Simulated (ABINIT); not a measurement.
# Run report: ZnS, dielectric calculation (part 1 of 3)

The run: dielectric calculation of ZnS (P1, 4 atoms in the cell). Method and program: Kohn-Sham DFT of a periodic cell, LDA, HGH LDA, no spin polarisation (ABINIT 10.8.3).

The structure derives from an entry of the Crystallography Open Database.

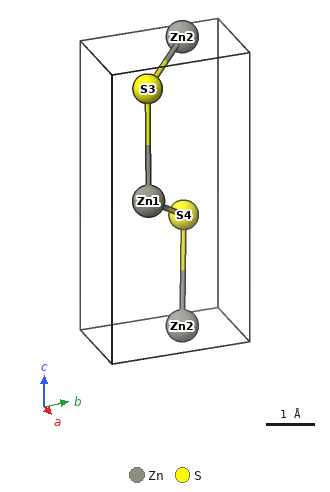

**Figure 1.** The structure as given in the input (ball-and-stick view of the cell of the calculation, seen slightly off an axis; atoms are numbered from 1 in the order of the input). Near neighbours in the crystal (not all of them lie inside the picture): Zn has 4 S at 2.28 to 2.43 Å; S has 4 Zn at 2.28 to 2.43 Å.

Key numbers

- outcome: converged
- space group (tolerance 0.01 Å): P1 (1)
- electrons treated: 16
- free energy: −622.8285 eV
- Fermi energy of the self-consistent step: 2.335 eV
- pressure: −15.66 GPa
- largest force (length of the vector): 0.332 eV/Å
- ε∞ (xx, yy, zz): 5.42, 5.43, 5.42
- Born charges (mean of the diagonal): Zn1 (2.01 e); S3 (−2.01 e); S4 (−2.00 e); Zn2 (2.00 e)
- hardware: 1 thread of Arm Neoverse V2, 24 GiB of memory available, shared host
- wall time: 6.5 min
- peak memory: 0.18 GiB

Remarks

Points of doubt noted for this run: k mesh coarse for field response. The cell is under a tension of 15.7 GPa at this level, so it is not at its equilibrium volume.

The input
```
# Datasets
ndtset 3

# Pseudopotentials
pp_dirpath "./"
pseudos "Zn.hgh, S.hgh"

# Structure
acell 3*1.0
rprim
     7.2017462609     0.0000000000     0.0000000000
    -3.6008731305     6.2368952135     0.0000000000
     0.0000000000     0.0000000000    11.7805526609
ntypat 2
znucl 30 16
natom 4
typat 1 1 2 2
chkprim 0
chksymtnons 0
tolsym 1.0e-6
xred
   0.6674380000   0.3422300000   0.4978720000
   0.3292070000   0.6648810000   0.0019740000
   0.6681340000   0.3351470000   0.8874040000
   0.3399020000   0.6725520000   0.3863000000

# Plane-wave basis
ecut 28.0

# k points
ngkpt 6 6 4
nshiftk 1
shiftk 0.0 0.0 0.0

# Exchange and correlation
ixc 7

# Bands and occupations
nband 8
occopt 1

# SCF cycle
nstep 80
diemac 6.0

# Output
prteig 0
prtebands 0
prtwf 0
prtden 0
prtpot 0

# Dataset 1: ground state
kptopt1 1
tolvrs1 1.0e-15
prtwf1 1

# Dataset 2: derivatives of the wave functions by k
iscf2 -3
rfelfd2 2
rfdir2 1 1 1
getwfk2 1
kptopt2 2
nqpt2 1
qpt2 0.0 0.0 0.0
tolwfr2 1.0e-18
prtwf2 1

# Dataset 3: response at q = 0 to electric field
rfelfd3 3
rfdir3 1 1 1
getwfk3 1
getddk3 2
kptopt3 2
nqpt3 1
qpt3 0.0 0.0 0.0
tolvrs3 1.0e-8
```

File mrgddb.in
```
merged_DDB
ZnS
2
runo_DS1_DDB
runo_DS3_DDB
```

File anaddb.abi
```
ddb_filepath "merged_DDB"
output_file "anaddb.abo"
outdata_prefix "ana"
asr 1
chneut 1
dipdip 1
dieflag 2
enunit 0
```

Launch command:
```bash
abinit run.abi > log 2>&1
mrgddb < mrgddb.in > mrgddb.log 2>&1
anaddb anaddb.abi > anaddb.log 2>&1
```

The program's output
```
.Version 10.8.3 of ABINIT
 DATASET    1 : space group P1 (#  1); Bravais aP (primitive triclinic)
================================================================================
 Values of the parameters that define the memory need for DATASET  1.
     intxc =       0    ionmov =       0      iscf =       7    lmnmax =       6
     lnmax =       6     mgfft =      60  mpssoang =       3    mqgrid =    3001
     natom =       4  nloc_mem =       1    nspden =       1   nspinor =       1
    nsppol =       1      nsym =       1    n1xccc =       0    ntypat =       2
    occopt =       1   xclevel =       1
       mpw =        3772          nfft =       77760          nkpt =          76
================================================================================
================================================================================

 DATASET    2 : space group P1 (#  1); Bravais aP (primitive triclinic)
================================================================================
 Values of the parameters that define the memory need for DATASET  2 (RF).
     intxc =       0      iscf =      -3    lmnmax =       6     lnmax =       6
     mgfft =      60  mpssoang =       3    mqgrid =    3001     natom =       4
  nloc_mem =       1    nspden =       1   nspinor =       1    nsppol =       1
      nsym =       1    n1xccc =       0    ntypat =       2    occopt =       1
   xclevel =       1
      nfft =       77760          nkpt =          76
================================================================================
================================================================================

 DATASET    3 : space group P1 (#  1); Bravais aP (primitive triclinic)
================================================================================
 Values of the parameters that define the memory need for DATASET  3 (RF).
     intxc =       0      iscf =       7    lmnmax =       6     lnmax =       6
     mgfft =      60  mpssoang =       3    mqgrid =    3001     natom =       4
  nloc_mem =       1    nspden =       1   nspinor =       1    nsppol =       1
      nsym =       1    n1xccc =       0    ntypat =       2    occopt =       1
   xclevel =       1
      nfft =       77760          nkpt =          76
================================================================================
================================================================================

--------------------------------------------------------------------------------
------------- Echo of variables that govern the present computation ------------
--------------------------------------------------------------------------------
 -outvars: echo values of preprocessed input variables --------
            acell      1.0000000000E+00  1.0000000000E+00  1.0000000000E+00 Bohr
              amu      6.53900000E+01  3.20660000E+01
          chkprim           0
      chksymtnons           0
           diemac      6.00000000E+00
             ecut      2.80000000E+01 Hartree
           getddk1          0
           getddk2          0
           getddk3          2
           getwfk1          0
           getwfk2          1
           getwfk3          1
             iscf1          7
             iscf2         -3
             iscf3          7
                       outvar_i_n : Printing only first  50 k-points.
              ixc           7
           jdtset        1    2    3
                       outvar_i_n : Printing only first  50 k-points.
           kptopt1          1
           kptopt2          2
           kptopt3          2
         kptrlatt        6    0    0      0    6    0      0    0    4
          kptrlen      4.32104776E+01
            natom           4
            nband           8
           ndtset           3
            ngfft          36      36      60
             nkpt          76
             nqpt1          0
             nqpt2          1
             nqpt3          1
            nstep          80
             nsym           1
           ntypat           2
        optdriver1          0
        optdriver2          1
        optdriver3          1
           prtden           0
        prtebands           0
           prteig           0
            prtwf1          1
            prtwf2          1
            prtwf3          0
           rfelfd1          0
           rfelfd2          2
           rfelfd3          3
            rprim      7.2017462609E+00  0.0000000000E+00  0.0000000000E+00
                      -3.6008731305E+00  6.2368952135E+00  0.0000000000E+00
                       0.0000000000E+00  0.0000000000E+00  1.1780552661E+01
          spgroup           1
           tolsym      1.00000000E-06
           tolvrs1     1.00000000E-15
           tolvrs2     0.00000000E+00
           tolvrs3     1.00000000E-08
           tolwfr1     0.00000000E+00
           tolwfr2     1.00000000E-18
           tolwfr3     0.00000000E+00
            typat      1  1  2  2
                       outvars : Printing only first  50 k-points.
           xangst      1.8914869517E+00  1.1295036988E+00  3.1037340459E+00
                      -1.2322868509E-02  2.1943884194E+00  1.2305915992E-02
                       1.9076360642E+00  1.1061268040E+00  5.5320765322E+00
                       1.3818685973E-02  2.2197059627E+00  2.4081941984E+00
            xcart      3.5743923094E+00  2.1344526489E+00  5.8652073144E+00
                      -2.3286846568E-02  4.1467931264E+00  2.3254810953E-02
                       3.6049097092E+00  2.0902767201E+00  1.0454109553E+01
                       2.6113531908E-02  4.1946363496E+00  4.5508274929E+00
             xred      6.6743800000E-01  3.4223000000E-01  4.9787200000E-01
                       3.2920700000E-01  6.6488100000E-01  1.9740000000E-03
                       6.6813400000E-01  3.3514700000E-01  8.8740400000E-01
                       3.3990200000E-01  6.7255200000E-01  3.8630000000E-01
            znucl       30.00000   16.00000

================================================================================

 chkinp: Checking input parameters for consistency, jdtset=   1.

 chkinp: Checking input parameters for consistency, jdtset=   2.

 chkinp: Checking input parameters for consistency, jdtset=   3.

================================================================================
== DATASET  1 ==================================================================

--- !DatasetInfo
iteration_state: {dtset: 1, }
dimensions: {natom: 4, nkpt: 76, mband: 8, nsppol: 1, nspinor: 1, nspden: 1, mpw: 3772, }
cutoff_energies: {ecut:  28.0, pawecutdg:  -1.0, }
electrons: {nelect:   1.60000000E+01, charge:   0.00000000E+00, occopt:   1.00000000E+00, tsmear:   1.00000000E-02, }
meta: {optdriver: 0, ionmov: 0, optcell: 0, iscf: 7, paral_kgb: 0, }
...

 Exchange-correlation functional for the present dataset will be:
  LDA: Perdew-Wang 92 LSD fit to Ceperley-Alder data - ixc=7
  J.P.Perdew and Y.Wang, PRB 45, 13244 (1992)

 Real(R)+Recip(G) space primitive vectors, cartesian coordinates (Bohr,Bohr^-1):
 R(1)=  7.2017463  0.0000000  0.0000000  G(1)=  0.1388552  0.0801681  0.0000000
 R(2)= -3.6008731  6.2368952  0.0000000  G(2)=  0.0000000  0.1603362  0.0000000
 R(3)=  0.0000000  0.0000000 11.7805527  G(3)=  0.0000000  0.0000000  0.0848857
 Unit cell volume ucvol=  5.2914163E+02 bohr^3
 Angles (23,13,12)=  9.00000000E+01  9.00000000E+01  1.20000000E+02 degrees

 getcut: wavevector=  0.0000  0.0000  0.0000  ngfft=  36  36  60
         ecut(hartree)=     28.000   => boxcut(ratio)=   2.09856

--- Pseudopotential description ------------------------------------------------
- pspini: atom type   1  psp file is ./Zn.hgh
  30.00000   2.00000     10605                znucl, zion, pspdat
    3    1    2    0      2001   0.00000      pspcod,pspxc,lmax,lloc,mmax,r2well

 pspatm : COMMENT -
  the projectors are not normalized,
  so that the KB energies are not consistent with
  definition in PRB44, 8503 (1991).
  However, this does not influence the results obtained hereafter.

- pspini: atom type   2  psp file is ./S.hgh
  16.00000   6.00000     10605                znucl, zion, pspdat
    3    1    1    0      2001   0.00000      pspcod,pspxc,lmax,lloc,mmax,r2well

 pspatm : COMMENT -
  the projectors are not normalized,
  so that the KB energies are not consistent with
  definition in PRB44, 8503 (1991).
  However, this does not influence the results obtained hereafter.

   9.87130113E+01                                ecore*ucvol(ha*bohr**3)
--------------------------------------------------------------------------------

================================================================================

--- !BeginCycle
iteration_state: {dtset: 1, }
solver: {iscf: 7, nstep: 80, nline: 4, wfoptalg: 0, }
tolerances: {tolvrs: 1.00E-15, }
...

     iter   Etot(hartree)      deltaE(h)  residm     vres2
 ETOT  1  -22.761134059428    -2.276E+01 1.318E-01 4.947E+02
 ETOT  2  -22.868545765386    -1.074E-01 1.254E-04 7.237E+01
 ETOT  3  -22.888397038885    -1.985E-02 1.023E-04 8.440E-01
 ETOT  4  -22.888522825083    -1.258E-04 5.563E-07 9.492E-03
 ETOT  5  -22.888523362563    -5.375E-07 6.348E-09 4.468E-04
 ETOT  6  -22.888523400691    -3.813E-08 3.061E-09 7.114E-05
 ETOT  7  -22.888523409959    -9.268E-09 3.484E-10 1.400E-06
 ETOT  8  -22.888523410100    -1.413E-10 7.557E-12 8.340E-08
 ETOT  9  -22.888523410112    -1.189E-11 3.941E-13 9.799E-09
 ETOT 10  -22.888523410113    -6.466E-13 3.708E-14 4.187E-10
 ETOT 11  -22.888523410113    -7.461E-14 1.583E-15 5.384E-11
 ETOT 12  -22.888523410113     1.066E-13 1.520E-16 2.389E-12
 ETOT 13  -22.888523410113    -1.776E-14 6.057E-18 1.119E-13
 ETOT 14  -22.888523410113    -7.105E-15 2.228E-19 6.169E-16

 At SCF step   14       vres2   =  6.17E-16 < tolvrs=  1.00E-15 =>converged.

 Cartesian components of stress tensor (hartree/bohr^3)
  sigma(1 1)=  5.40460094E-04  sigma(3 2)=  1.82849124E-07
  sigma(2 2)=  5.39220230E-04  sigma(3 1)= -1.71081855E-06
  sigma(3 3)=  5.16914705E-04  sigma(2 1)=  1.78284604E-06

--- !ResultsGS
iteration_state: {dtset: 1, }
comment   : Summary of ground state results
lattice_vectors:
- [  7.2017463,   0.0000000,   0.0000000, ]
- [ -3.6008731,   6.2368952,   0.0000000, ]
- [  0.0000000,   0.0000000,  11.7805527, ]
lattice_lengths: [   7.20175,    7.20175,   11.78055, ]
lattice_angles: [ 90.000,  90.000, 120.000, ] # degrees, (23, 13, 12)
lattice_volume:   5.2914163E+02
convergence: {deltae: -7.105E-15, res2:  6.169E-16, residm:  2.228E-19, diffor: null, }
etotal    :  -2.28885234E+01
entropy   :   0.00000000E+00
fermie    :   8.58088416E-02
cartesian_stress_tensor: # hartree/bohr^3
- [  5.40460094E-04,   1.78284604E-06,  -1.71081855E-06, ]
- [  1.78284604E-06,   5.39220230E-04,   1.82849124E-07, ]
- [ -1.71081855E-06,   1.82849124E-07,   5.16914705E-04, ]
pressure_GPa:  -1.5658E+01
xred      :
- [  6.6744E-01,   3.4223E-01,   4.9787E-01, Zn]
- [  3.2921E-01,   6.6488E-01,   1.9740E-03, Zn]
- [  6.6813E-01,   3.3515E-01,   8.8740E-01,  S]
- [  3.3990E-01,   6.7255E-01,   3.8630E-01,  S]
cartesian_forces: # hartree/bohr
- [  2.54202068E-03,  -1.13800847E-03,   5.83340785E-03, ]
- [  1.58277558E-03,   1.18994173E-03,   3.12978101E-03, ]
- [ -1.32814497E-03,  -4.27693527E-04,  -4.47306181E-03, ]
- [ -2.79665129E-03,   3.75760272E-04,  -4.49012706E-03, ]
force_length_stats: {min:   3.70360217E-03, max:   6.46417664E-03, mean:   5.03914784E-03, }
...

 Integrated electronic density in atomic spheres:
 ------------------------------------------------
 Atom  Sphere_radius  Integrated_density
    1        2.00000          0.63902067
    2        2.00000          0.64581719
    3        2.00000          3.89096878
    4        2.00000          3.89708661
================================================================================

 ----iterations are completed or convergence reached----
```
